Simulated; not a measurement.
# C₂H₅NO₂: single points with varied inputs, part 2 of 2

Gaussian basis; the settings change from run to run.

## Step 7: r2SCAN/6-31G

This run has D3(BJ) with three-body dispersion, high accuracy.

Input file in.yaml:

```yaml
crystal:
  periodic: [false, false, false]
  atoms:
    - {symbol: C, position_ang: [-0.692762, 1.288472, -0.735843]}
    - {symbol: N, position_ang: [-0.503696, 0.061665, -0.534633]}
    - {symbol: C, position_ang: [0.457254, -0.325226, 0.470832]}
    - {symbol: O, position_ang: [-0.210467, -1.037695, 1.456951]}
    - {symbol: O, position_ang: [1.471560, -1.039534, -0.151122]}
    - {symbol: H, position_ang: [-1.413461, 1.601266, -1.490114]}
    - {symbol: H, position_ang: [-0.163690, 2.075216, -0.185154]}
    - {symbol: H, position_ang: [0.939300, 0.520516, 0.973886]}
    - {symbol: H, position_ang: [-0.864008, -1.595800, 1.019397]}
    - {symbol: H, position_ang: [1.062969, -1.599981, -0.821197]}
basis:
  gaussian: {orbitals: 6-31G}
hamiltonian: {xc: {name: r2SCAN}, dispersion: d3bjatm}
accuracy: high
```

On the command line:

```console
$ dft run in.yaml --threads 4 --pin off --events-out ev --progress --plain --max-ram 10444MiB
```

Standard output:

```text
Functional definition: r2SCAN
  name "r2SCAN"
  cite "Furness, Kaplan, Ning, Perdew & Sun, J. Phys. Chem. Lett. 11, 8208 (2020) doi:10.1021/acs.jpclett.0c02405"
  cite "Furness, Kaplan, Ning, Perdew & Sun, J. Phys. Chem. Lett. 11, 9248 (2020) doi:10.1021/acs.jpclett.0c03077"
  parent r2scan
  parameter k0 = 0.174
  parameter k1 = 0.065
  parameter a1 = 4.9479
  exchange = r2scan_x(k0 = k0, k1 = k1, a1 = a1)
  correlation = r2scan_c
1410 factors; integrals over basis functions are off by at most 3.3e-9 eV
mean field evaluation 1: about -7724.3594 eV, gradient 6.1e1 eV
mean field evaluation 2: about -7715.7955 eV, gradient 8.9e1 eV
mean field evaluation 4: about -7731.3145 eV, gradient 5.2e0 eV
mean field evaluation 8: about -7731.3551 eV, gradient 3.3e-1 eV
mean field evaluation 16: about -7731.3554 eV, gradient 4.1e-6 eV
mean field -7731.35535216 eV, -284.1220686909 hartree, gradient 9.8e-9 eV, S^2 0.000000; 0 other end points of the search recorded, 0 dependent functions left out
reference -7731.35535263 eV, -284.1220687082 hartree; 20, 20 occupied and 35, 35 virtual orbitals, 1410 factors
Total energy: -7731.40122989 eV, -284.1237546663 hartree
```

Wall time 2 s (4 threads of Arm Neoverse V2, shared host).

## Step 8: BLYP/def2-TZVPP

Options: density fitting with cc-pVTZ-jkfit, D3(BJ) with three-body dispersion.

in.yaml: that of step 7 with these lines changed.

```diff
@@ -14,4 +14,4 @@
 basis:
-  gaussian: {orbitals: 6-31G}
-hamiltonian: {xc: {name: r2SCAN}, dispersion: d3bjatm}
-accuracy: high
+  gaussian: {orbitals: def2-TZVPP, fitting: {mean_field: cc-pVTZ-jkfit}}
+hamiltonian: {xc: {name: BLYP}, dispersion: d3bjatm}
+output: {forces: true}
```

Same command.

Standard output, cut to the lines that bear on the results:

```text
Functional definition: BLYP
  name "BLYP"
  cite "Becke, Phys. Rev. A 38, 3098 (1988) doi:10.1103/PhysRevA.38.3098"
  cite "Lee, Yang & Parr, Phys. Rev. B 37, 785 (1988) doi:10.1103/PhysRevB.37.785"
[...]
545 factors; integrals over basis functions are off by at most 6.5e-1 eV
[...]
mean field -7740.08465120 eV, -284.4428645137 hartree, gradient 7.6e-5 eV, S^2 0.000000; 0 other end points of the search recorded, 0 dependent functions left out
[...]
reference -7740.08498570 eV, -284.4428768063 hartree; 20, 20 occupied and 205, 205 virtual orbitals, 545 factors
Total energy: -7740.43623805 eV, -284.4557850921 hartree
Atom 0 at    -0.692762     1.288472    -0.735843 Å, force    -0.219131     0.783566    -0.231150 eV/Å
Atom 1 at    -0.503696     0.061665    -0.534633 Å, force    -0.206184    -0.667043    -0.213525 eV/Å
Atom 2 at     0.457254    -0.325226     0.470832 Å, force     0.093871     0.541416     0.097704 eV/Å
Atom 3 at    -0.210467    -1.037695     1.456951 Å, force    -0.140640    -0.176782     0.965706 eV/Å
Atom 4 at     1.471560    -1.039534    -0.151122 Å, force     0.971013    -0.177405    -0.097606 eV/Å
Atom 5 at    -1.413461     1.601266    -1.490114 Å, force    -0.097543     0.080736    -0.102314 eV/Å
Atom 6 at    -0.163690     2.075216    -0.185154 Å, force     0.067101     0.150988     0.069958 eV/Å
Atom 7 at     0.939300     0.520516     0.973886 Å, force     0.087496     0.123831     0.091125 eV/Å
Atom 8 at    -0.864008    -1.595800     1.019397 Å, force    -0.378461    -0.329014    -0.194255 eV/Å
Atom 9 at     1.062969    -1.599981    -0.821197 Å, force    -0.177522    -0.330292    -0.385644 eV/Å
Dipole moment:    -0.283120     0.218396    -0.296487 e Å
```

Wall time 1.2 s (4 threads of Arm Neoverse V2, shared host); peak memory 0.26 GiB.

Largest force 0.992 eV/Å, dipole 2.23 D.

## Step 9: MP2/6-31G*

This run has a grid of angular degree 23.

in.yaml: that of step 8 with these lines changed.

```diff
@@ -14,4 +14,5 @@
 basis:
-  gaussian: {orbitals: def2-TZVPP, fitting: {mean_field: cc-pVTZ-jkfit}}
-hamiltonian: {xc: {name: BLYP}, dispersion: d3bjatm}
+  gaussian: {orbitals: "6-31G*", final_grid: {core_spheres: 8, valence_spheres: 7, degree: 23}}
+hamiltonian: {xc: {name: HF}}
+correlation: {method: mp2}
 output: {forces: true}
```

The command is unchanged.

Standard output, cut to the lines that bear on the results:

```text
Functional definition: HF
  name "HF"
  cite "Fock, Z. Phys. 61, 126 (1930) doi:10.1007/BF01340294"
  parent pbe
[...]
838 factors; integrals over basis functions are off by at most 1.0e-3 eV
[...]
mean field -7694.88631043 eV, -282.7818561268 hartree, gradient 1.5e-6 eV, S^2 0.000000; 0 other end points of the search recorded, 0 dependent functions left out
5 core orbitals not correlated: weight in the atoms' cores, before any rotation towards them, 1.000 or more for the frozen orbitals, at most 0.000 for the correlated occupied ones
reference -7694.88631043 eV, -282.7818561268 hartree; 15, 15 occupied and 65, 65 virtual orbitals, 838 factors
second order -20.97114367 eV of doubles, -0.00000000 eV of singles
[...]
Total energy: -7715.85745409 eV, -283.5525314419 hartree
Atom 0 at    -0.692762     1.288472    -0.735843 Å, force    -0.149046     1.398264    -0.159818 eV/Å
Atom 1 at    -0.503696     0.061665    -0.534633 Å, force    -0.073003    -1.479071    -0.071822 eV/Å
Atom 2 at     0.457254    -0.325226     0.470832 Å, force     0.071155     0.334728     0.073786 eV/Å
Atom 3 at    -0.210467    -1.037695     1.456951 Å, force     0.070872     0.138966     0.677418 eV/Å
Atom 4 at     1.471560    -1.039534    -0.151122 Å, force     0.674122     0.139377     0.100257 eV/Å
Atom 5 at    -1.413461     1.601266    -1.490114 Å, force     0.005980     0.038937     0.006012 eV/Å
Atom 6 at    -0.163690     2.075216    -0.185154 Å, force    -0.029355     0.077209    -0.030632 eV/Å
Atom 7 at     0.939300     0.520516     0.973886 Å, force     0.041388    -0.021157     0.043025 eV/Å
Atom 8 at    -0.864008    -1.595800     1.019397 Å, force    -0.328799    -0.313052    -0.297768 eV/Å
Atom 9 at     1.062969    -1.599981    -0.821197 Å, force    -0.283314    -0.314201    -0.340458 eV/Å
Dipole moment:    -0.331165     0.224609    -0.346694 e Å
```

It took 0.6 s on 4 threads of Arm Neoverse V2, shared host.

Largest force 1.483 eV/Å, dipole 2.54 D.

## Step 10: B3LYP/aug-pcseg-2

Options: charge +1, multiplicity 2, a grid of angular degree 23, high accuracy.

in.yaml: that of step 9 with these lines changed.

```diff
@@ -14,5 +14,7 @@
 basis:
-  gaussian: {orbitals: "6-31G*", final_grid: {core_spheres: 8, valence_spheres: 7, degree: 23}}
-hamiltonian: {xc: {name: HF}}
-correlation: {method: mp2}
+  gaussian: {orbitals: aug-pcseg-2, final_grid: {core_spheres: 8, valence_spheres: 7, degree: 23}}
+total_charge: 1
+magnetization: {spin_polarized: true, initial_magnetization: 1}
+hamiltonian: {xc: {name: B3LYP}}
+accuracy: high
 output: {forces: true}
```

Same command.

Standard output, cut to the lines that bear on the results:

```text
Functional definition: B3LYP
  name "B3LYP"
  cite "Stephens, Devlin, Chabalowski & Frisch, J. Phys. Chem. 98, 11623 (1994) doi:10.1021/j100096a001"
  cite "Becke, Phys. Rev. A 38, 3098 (1988) doi:10.1103/PhysRevA.38.3098"
  cite "Lee, Yang & Parr, Phys. Rev. B 37, 785 (1988) doi:10.1103/PhysRevB.37.785"
  cite "Vosko, Wilk & Nusair, Can. J. Phys. 58, 1200 (1980) doi:10.1139/p80-159"
[...]
5255 factors; integrals over basis functions are off by at most 2.9e-9 eV
[...]
mean field -7731.70097904 eV, -284.1347702447 hartree, gradient 2.7e-8 eV, S^2 0.757157; 7 other end points of the search recorded, 0 dependent functions left out
[...]
reference -7731.70102552 eV, -284.1347719528 hartree; 20, 19 occupied and 325, 326 virtual orbitals, 5255 factors
Total energy: -7731.70102552 eV, -284.1347719528 hartree
Atom 0 at    -0.692762     1.288472    -0.735843 Å, force    -0.874533    -0.725302    -0.882016 eV/Å
Atom 1 at    -0.503696     0.061665    -0.534633 Å, force     0.291343     3.200522    -0.320650 eV/Å
Atom 2 at     0.457254    -0.325226     0.470832 Å, force     0.958237    -2.147238     1.745351 eV/Å
Atom 3 at    -0.210467    -1.037695     1.456951 Å, force     0.310179    -0.048565    -0.664590 eV/Å
Atom 4 at     1.471560    -1.039534    -0.151122 Å, force    -0.242149     0.625781     0.080172 eV/Å
Atom 5 at    -1.413461     1.601266    -1.490114 Å, force    -0.310227     0.101132     0.101463 eV/Å
Atom 6 at    -0.163690     2.075216    -0.185154 Å, force     0.226424    -0.092248    -0.188599 eV/Å
Atom 7 at     0.939300     0.520516     0.973886 Å, force    -0.302608     0.210050    -0.225227 eV/Å
Atom 8 at    -0.864008    -1.595800     1.019397 Å, force    -0.303290    -0.363366     0.435592 eV/Å
Atom 9 at     1.062969    -1.599981    -0.821197 Å, force     0.246624    -0.760766    -0.081494 eV/Å
Dipole moment:    -0.480674     0.569718    -0.638895 e Å
```

Wall time 2.2 min (4 threads of Arm Neoverse V2, shared host); peak memory 4.5 GiB.

Largest force 3.230 eV/Å, ⟨S²⟩ 0.757.

## Step 11: All runs side by side

| level | charge | multiplicity | geometry | functions | energy (eV) | time |
| --- | --- | --- | --- | --- | --- | --- |
| B2PLYP/def2-SVPD | 1 | 2 | shaken | 146 | -7715.960 | 5 s |
| rPW86-PBE/def2-SVPD | 1 | 2 | scaled | 146 | -7735.717 | 10 s |
| B97M-V/def2-mTZVP | -1 | 2 | relaxed | 120 | -7738.309 | 17 s |
| B2PLYP/def2-mTZVP | 0 | 1 | relaxed | 120 | -7734.195 | 1.9 s |
| revPBE0/def2-TZVP | 0 | 1 | relaxed | 185 | -7738.523 | 8 s |
| r2SCAN/6-31G | 0 | 1 | relaxed | 55 | -7731.401 | 2 s |
| BLYP/def2-TZVPP | 0 | 1 | relaxed | 225 | -7740.436 | 1.2 s |
| MP2/6-31G* | 0 | 1 | relaxed | 85 | -7715.857 | 0.6 s |
| B3LYP/aug-pcseg-2 | 1 | 2 | relaxed | 345 | -7731.701 | 2.2 min |

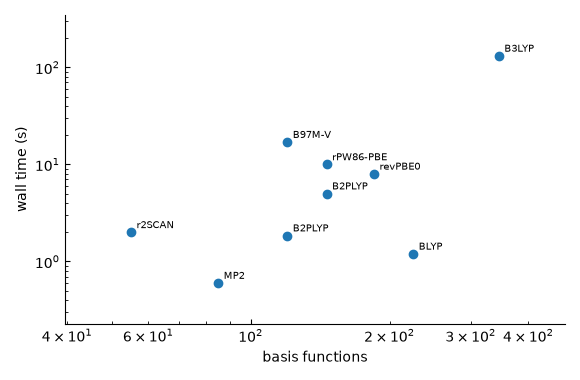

Wall time against the number of basis functions (shared host).

## Step 12: What came out

This closing draws on all 2 parts.

| quantity | value |
| --- | --- |
| runs | 9 |
| quickest | MP2/6-31G*, 0.6 s |
| slowest | B3LYP/aug-pcseg-2, 2.2 min |
| spread of total energies, same state and geometry | 24.6 eV |
| dipole, same state and geometry | 2.23 to 2.54 D |

Run time spans a factor of 219, from MP2/6-31G* to B3LYP/aug-pcseg-2. The jobs differ in tasks and options as well as level. The totals spread over 25 eV; they can't be compared across methods or bases. At the PBE0-D4/def2-TZVP geometry and in the same state, runs without warnings or point charges leave forces up to 1.48 eV/Å (MP2/6-31G*). At that geometry and state the dipole changes by 14 % between the lowest and highest value.
